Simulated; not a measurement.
**Al$_{2}$GaN$_{3}$: single-point calculation**

System: Al$_{2}$GaN$_{3}$ (Cm, 12 atoms in the cell).
Method: DFT PBEsol, scalar-relativistic, plane waves, PAW, no spin polarisation.

The structure derives from a Materials Project entry. Figures and captions count atoms from 1; the log counts them from 0 in places.

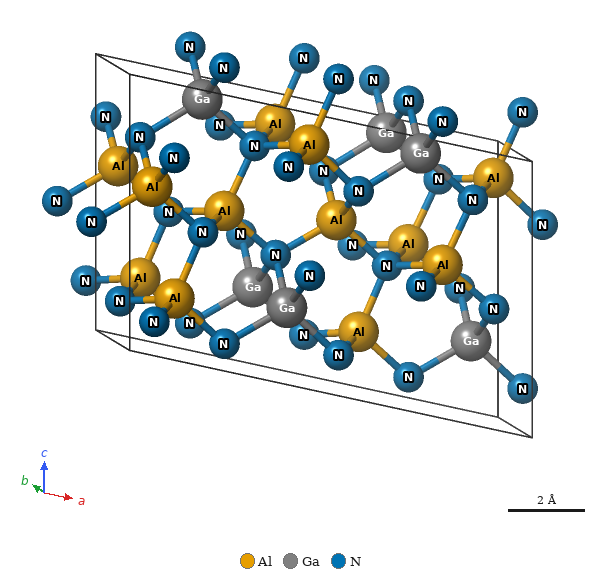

Figure 1. The structure as given in the input (ball-and-stick view of the cell 2 times as large as that of the calculation, set on its symmetry axes, seen slightly off an axis; bonded neighbours outside the cell are drawn too). An atom can appear more than once, as a periodic image.

### Key numbers

| quantity | value |
| --- | --- |
| outcome | converged |
| space group (tolerance 0.01 Å) | Cm (8) |
| electrons treated | 68 |
| free energy | −11869.4544 eV |
| Fermi energy | 9.589 eV |
| gap on the k-point mesh | 3.27 eV |
| pressure | 0.59 GPa |
| largest force (length of the vector) | 0.165 eV/Å |
| hardware | 2 threads of Intel Xeon (Granite Rapids), 32 GiB of memory available, shared host |
| wall time | 6.2 s (CPU time 12 s) |
| peak memory | 0.53 GiB |

### Input
```yaml
crystal:
  lattice:
    - [5.739423034, -1.56607938, 0.0]
    - [5.739423034, 1.56607938, 0.0]
    - [-1.8961006863, 0.0, 7.1678385998]
  atoms:
    - { symbol: Al, position: [0.94409723, 0.94409723, 0.38928931] }
    - { symbol: Al, position: [0.88892864, 0.88892864, 0.77663881] }
    - { symbol: Al, position: [0.22293348, 0.22293348, 0.4444025] }
    - { symbol: Al, position: [0.55406339, 0.55406339, 0.11331442] }
    - { symbol: Ga, position: [0.27735269, 0.27735269, 0.0578216] }
    - { symbol: Ga, position: [0.6095714, 0.6095714, 0.72164919] }
    - { symbol: "N", position: [0.1474265, 0.1474265, 0.18519421] }
    - { symbol: "N", position: [0.48134493, 0.48134493, 0.85286684] }
    - { symbol: "N", position: [0.81824376, 0.81824376, 0.51489646] }
    - { symbol: "N", position: [0.76479228, 0.76479228, 0.90124682] }
    - { symbol: "N", position: [0.09504084, 0.09504084, 0.56368919] }
    - { symbol: "N", position: [0.43156986, 0.43156986, 0.24379164] }
basis:
  ecutwfc: 420
kpoints:
  mp_grid: { grid: [6, 6, 4] }
hamiltonian:
  xc: pbesol
scf:
  occupations: { method: gaussian, width: 0.1 }
output:
  forces: true
  stress: true
  eigenvalues: true
```

Run as:
```bash
dft run input.yaml --threads 2 --pin off --max-ram 5120MiB --backend cpu --events-out ev --progress --plain --runs-dir out
```

### Output
```
Engine: dft, x86_64-unknown-linux-gnu
Pseudopotentials: kind: paw
Pseudopotential: Al, paw, valence charge 3, recommended cutoff 420 eV (normal), Al.paw
Pseudopotential: Ga, paw, valence charge 13, recommended cutoff 420 eV (normal), Ga.paw
Pseudopotential: N, paw, valence charge 5, recommended cutoff 420 eV (normal), N.paw
Functional definition: PBEsol
  exchange = pbesol_x
  correlation = pbesol_c
Crystal: 12 atoms, lattice volume = 128.855 Å³
Basis set: ecut = 420 eV, 2519 PW (Γ), exchange–correlation on 80×80×100 points (8 copies of the dense FFT grid, shifted against one another)
Bands: 46, of which v1, the nominal top of the filled ones, is band 34 counted from 1 (33 counted from 0)
Symmetry: 2 space group operations
Space group: Cm (ITA 8), of the structure as read, at distance tolerance 5.1e-5 Å
k-points: 47 of 144 (time reversal used)
Non-local potential: Al, projectors of the file, l = 0: 2, l = 1: 2, l = 2: 1
Non-local potential: Ga, projectors of the file, l = 0: 2, l = 1: 2, l = 2: 3, l = 3: 1
Non-local potential: N, projectors of the file, l = 0: 2, l = 1: 2, l = 2: 1
PAW form: soft (Blöchl's): semilocal exchange-correlation on the pseudo side does not see the compensation charge
PAW frozen core: Al, regenerated for the run's functional, and the local potential with it (the file was generated under x = pbe(κ = 0.804, μ = 0.2195149727645171), c = pbe(β = 0.06672455060314922))
PAW frozen core: Ga, regenerated for the run's functional, and the local potential with it (the file was generated under x = pbe(κ = 0.804, μ = 0.2195149727645171), c = pbe(β = 0.06672455060314922))
PAW frozen core: N, regenerated for the run's functional, and the local potential with it (the file was generated under x = pbe(κ = 0.804, μ = 0.2195149727645171), c = pbe(β = 0.06672455060314922))
PAW one-centre angular grid: Al, 110 points (default); XC on 64 Gauss nodes
PAW one-centre angular grid: Ga, 590 points (default); XC on 64 Gauss nodes
PAW one-centre angular grid: N, 110 points (default); XC on 64 Gauss nodes
Initial density: superposition of atomic densities (neutral atoms: chi_scale 0, normalization atom), corrected by the library's trained network
Initial wavefunctions: pseudopotential atomic-orbital guess
Functional: x = pbesol(κ = 0.804, μ = 0.12345679012345678), c = pbesol(β = 0.046)
SCF iter   1: F=—  HF=-11869.504824 eV  |F-HF|=—  |Δ(HF+E_count)|=         —  Δρ=1.13e-2  dr2=1.72e-1  ethr=1.77e-3  ⟨swp⟩=7.2  Hψ=9662  notcnv=0  defer=21
preconditioner: auto → Resta (q_TF=auto, 2.453 Å⁻¹)  ε∞=4.2  [insulator: Δε(μ)=3.199 eV  Ē_g=14.966 eV  σ=0.100 eV  W_gap=1.00  n_scr=30 (ndim 8)  ℏωp=27.0 eV  f_vac=0.000  D(μ)=0.00/eV (n_scr^D=0)  ε∞_Penn≈4.2]
SCF iter   2: F=—  HF=-11869.455479 eV  |F-HF|=—  |Δ(HF+E_count)|=   4.93e-2  Δρ=1.81e-3  dr2=4.65e-3  ethr=2.53e-4  ⟨swp⟩=2.0  Hψ=3463  notcnv=0  defer=257
SCF iter   3: F=—  HF=-11869.454691 eV  |F-HF|=—  |Δ(HF+E_count)|=   7.88e-4  Δρ=9.34e-4  dr2=1.26e-3  ethr=6.84e-6  ⟨swp⟩=2.1  Hψ=2806  notcnv=0  defer=124
automatic band count: iteration 3 solves 43 bands in place of 46: the levels show a gap, and the empty bands left out lie too high to hold charge; the band table lists the bands solved (type scf.n_extra_bands for more)
SCF iter   4: F=—  HF=-11869.454452 eV  |F-HF|=—  |Δ(HF+E_count)|=   2.40e-4  Δρ=2.35e-4  dr2=6.96e-5  ethr=1.86e-6  ⟨swp⟩=2.9  Hψ=3653  notcnv=0  defer=124
SCF iter   5: F=—  HF=-11869.454434 eV  |F-HF|=—  |Δ(HF+E_count)|=   1.73e-5  Δρ=1.02e-4  dr2=1.28e-5  ethr=1.02e-7  ⟨swp⟩=2.0  Hψ=3478  notcnv=0  defer=124
SCF iter   6: F=—  HF=-11869.454373 eV  |F-HF|=—  |Δ(HF+E_count)|=   6.18e-5  Δρ=3.31e-5  dr2=1.64e-6  ethr=1.89e-8  ⟨swp⟩=2.1  Hψ=3217  notcnv=0  defer=124
SCF iter   7: F=—  HF=-11869.454372 eV  |F-HF|=—  |Δ(HF+E_count)|=   2.65e-7  Δρ=1.06e-5  dr2=1.35e-7  ethr=2.41e-9  ⟨swp⟩=2.0  Hψ=3198  notcnv=0  defer=124
SCF iter   8: F=-11869.454372 eV  HF=-11869.454372 eV  |F-HF|=8.20e-10  |Δ(HF+E_count)|=   5.05e-9  Δρ=2.52e-6  dr2=7.93e-9  ethr=1.47e-10  ⟨swp⟩=9.9  Hψ=7922  notcnv=0
SCF 1 converged in 8 iterations: F = -11869.454372 eV  dr2 = 7.93e-9
  greatest PAW one-centre occupation: 0.995 electrons in one spin orbital (limit 2), on the Ga atom at site 5 (counted from 0), in its partial waves of l = 2
```

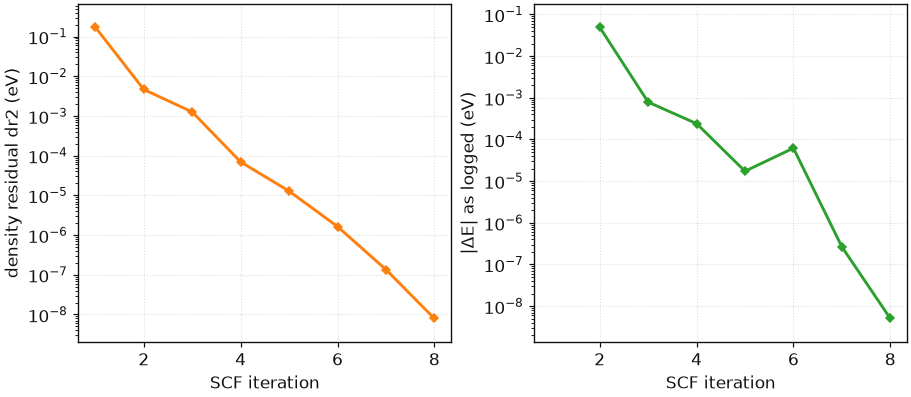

Figure 2. Convergence of the self-consistent field: density residual dr2 and size of the energy change against the SCF iteration. The residual falls at every step.

```
SCF converged after 8 iterations
Free energy (F): -11869.454372 eV
Harris-Foulkes:  -11869.454372 eV  (|F-HF|=8.20e-10)
Internal energy: -11869.454372 eV  (E = F + TS)
E sigma→0 (E₀):  -11869.454372 eV
Fermi energy:    9.589102 eV
--- Per-component energies (eV) ---
  E_band       = 21.867150
  E_kinetic    = 1129.009362
  E_local      = -5877.605427  (includes V_loc(G=0)·N_el)
  E_nonlocal   = 1173.885423
  E_hartree    = 2631.097110
  E_xc         = -658.349271
  E_vxc        = -697.874050  (∫ρ·V_xc dr)
  E_paw        = -6463.140772  (= ΣΔE_a)
  E_vpaw       = -967.741989  (= ΣTr[D̂ρ^β])
  E_aug_tail   = 0.000412  (compensation charges beyond the density's cutoff)
  E_ewald      = -3806.322314
  E_core_change = 1.971105  (= ΣΔE_core)
  E_smearing   = -0.000000  (= −TS)
  E_closure    = 0.000000  (closes the sum)
  Σ components = -11869.454372   (vs F -11869.454372, Δ=0.00e0)
--- Forces (eV/Å), atoms counted from 1 ---
  atom   1  Al    -0.01637145    -0.00000000    -0.00022382
  atom   2  Al     0.02620400     0.00000000    -0.03099935
  atom   3  Al     0.03913227     0.00000000     0.00884385
  atom   4  Al     0.00651611     0.00000000    -0.01262551
  atom   5  Ga    -0.01124098    -0.00000000     0.00015319
  atom   6  Ga    -0.00902690    -0.00000000    -0.00190168
  atom   7  N      0.09000395    -0.00000000    -0.05922553
  atom   8  N      0.10113638    -0.00000000    -0.04822705
  atom   9  N     -0.00668186    -0.00000000     0.00928769
  atom  10  N     -0.12206761     0.00000000     0.06901241
  atom  11  N      0.00309117     0.00000000     0.16541794
  atom  12  N     -0.10068330     0.00000000    -0.09950430
  max |Σ_I F_I| component: 1.18e-5 eV/Å
--- Stress (GPa, compression-positive) ---
        0.542476       0.000000       0.041431
        0.000000       0.643667      -0.000000
        0.041485      -0.000000       0.580197
  P = ⅓ Tr σ = 0.5888 GPa (5.888 kbar)
--- Band table (eV; the first three rows and the last of 47) ---
  k-point 0: bands = ["-7.5005", "-6.5716", "-6.2404", "-6.0270", "-5.8751", "-5.4229", "-5.0437", "-4.9751", "-4.9603", "-4.8793", "-4.8317", "-4.8027", "-4.7830", "-4.2343", "-4.1511", "-3.9007", "1.4993", "2.3302", "2.7871", "3.4826", "3.6457", "5.1668", "5.2052", "6.1962", "6.2412", "6.7463", "6.8047", "6.9273", "7.0089", "7.0343", "7.0841", "7.8842", "7.9363", "7.9545", "11.2237", "13.0268", "13.2773", "13.7511", "13.9105", "14.0993", "16.2125", "16.5317", "17.0898"]
  k-point 1: bands = ["-7.3972", "-6.7416", "-6.2810", "-6.0301", "-5.8947", "-5.3609", "-5.0438", "-4.9737", "-4.9603", "-4.8892", "-4.8316", "-4.8026", "-4.7528", "-4.1891", "-4.1561", "-3.8278", "1.6600", "1.9662", "2.6216", "2.9034", "4.6342", "5.0485", "5.9086", "6.1854", "6.3749", "6.5644", "6.5953", "6.6319", "6.9013", "7.1734", "7.3161", "7.3410", "7.8333", "7.9150", "11.7811", "12.8338", "13.2667", "13.4103", "14.1787", "14.8512", "16.0928", "16.3866", "17.0725"]
  k-point 2: bands = ["-7.1546", "-7.0579", "-6.2999", "-6.0301", "-5.9058", "-5.3230", "-5.0439", "-4.9676", "-4.9603", "-4.9014", "-4.8316", "-4.8025", "-4.7302", "-4.1653", "-4.1466", "-3.7417", "1.6158", "2.1434", "2.2957", "2.5042", "5.4961", "5.6632", "5.9761", "6.2350", "6.2646", "6.3322", "6.3517", "6.6349", "6.6516", "6.6700", "7.4320", "7.5291", "7.6362", "7.8434", "12.5746", "12.6610", "13.0523", "13.1100", "14.8229", "15.0683", "16.1766", "16.5368", "16.7662"]
  k-point 46: bands = ["-6.9378", "-6.6279", "-6.5467", "-6.2657", "-5.9338", "-5.4796", "-5.0439", "-4.9642", "-4.9599", "-4.8851", "-4.8320", "-4.8076", "-4.8023", "-4.6788", "-4.0044", "-3.7292", "2.5860", "2.7766", "3.5439", "3.6898", "4.1548", "4.3889", "4.4587", "4.8115", "5.9422", "6.0808", "6.9789", "7.1074", "7.1203", "7.2115", "7.2531", "7.3226", "7.6807", "7.7534", "13.0424", "13.1188", "13.5650", "13.8548", "14.4640", "14.5825", "15.1063", "15.7067", "17.3054"]
```

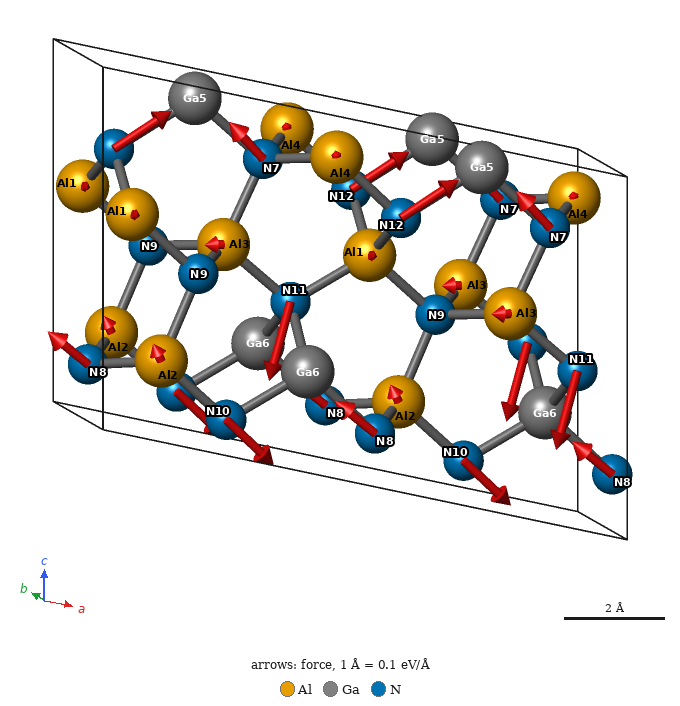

Figure 3. Forces on the atoms as red arrows (ball-and-stick view of the cell 2 times as large as that of the calculation, set on its symmetry axes, seen slightly off an axis; atoms are numbered from 1 in the order of the input); the smallest are left out. The largest act on N11 (0.17 eV/Å); N10, N12 (0.14 eV/Å); N7, N8 (0.11 eV/Å). The geometry is not a stationary point of this energy.

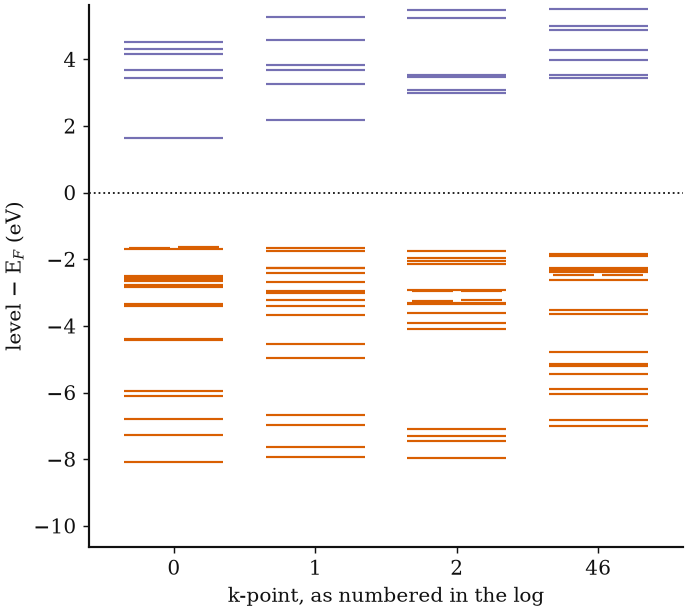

Figure 4. Kohn–Sham levels near the Fermi level (dotted) at the few k-points that the log prints; levels within 0.02 eV of each other stand side by side. Among these points the highest filled and lowest empty levels are 3.27 eV apart, which is the gap on the mesh.
